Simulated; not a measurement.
# How the lattice of Ta takes up heat

Ta in the cubic space group Im3̄m, with a = 3.320 Å. The phonons behind the curve were computed with PBE from force constants that density-functional perturbation theory gave on 6 × 6 × 6 wavevectors (a plane-wave cutoff of 680 eV and 12 × 12 × 12 k-points).

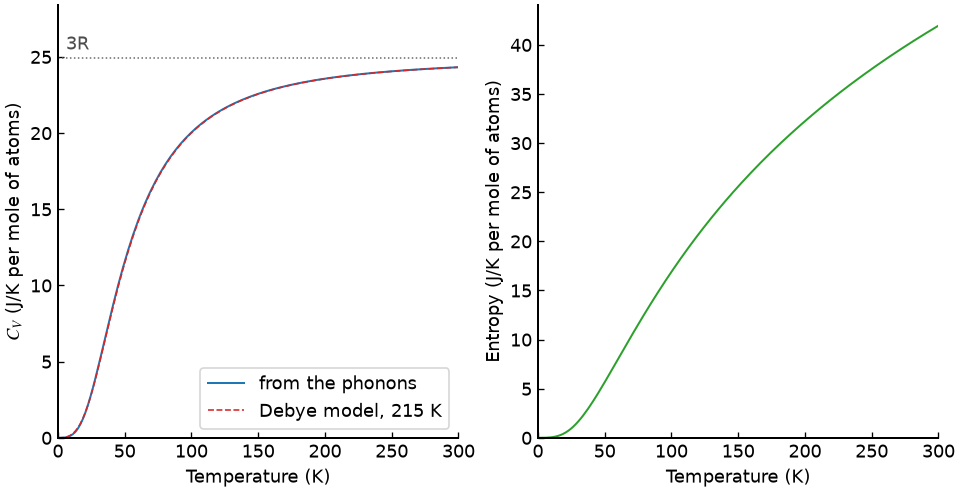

At 300 K the heat capacity is 24.3 J/K per mole of atoms, 97 % of the classical 3R = 24.9. It passes half of the classical value at 53 K. The highest phonon frequency is 163 cm⁻¹, which corresponds to 235 K: far below that temperature the stiffest modes are hardly excited. The dashed line is a Debye model with 215 K, taken from the second moment of the spectrum. It departs most near 41 K, where it is 0.1 J/K lower than the sum over the computed modes. The vibrational entropy at 300 K is 42.0 J/K per mole of atoms. The calculation is harmonic and at constant volume, so a measured heat capacity at constant pressure lies somewhat higher at high temperature.

The run (DFPT phonons and electron-phonon coupling, PBE, Ta, 1 atom, k-mesh 12×12×12, cutoff 680.3 eV, q-mesh 6×6×6) took 2.6 min on 16 threads of Arm Neoverse V1, shared host.
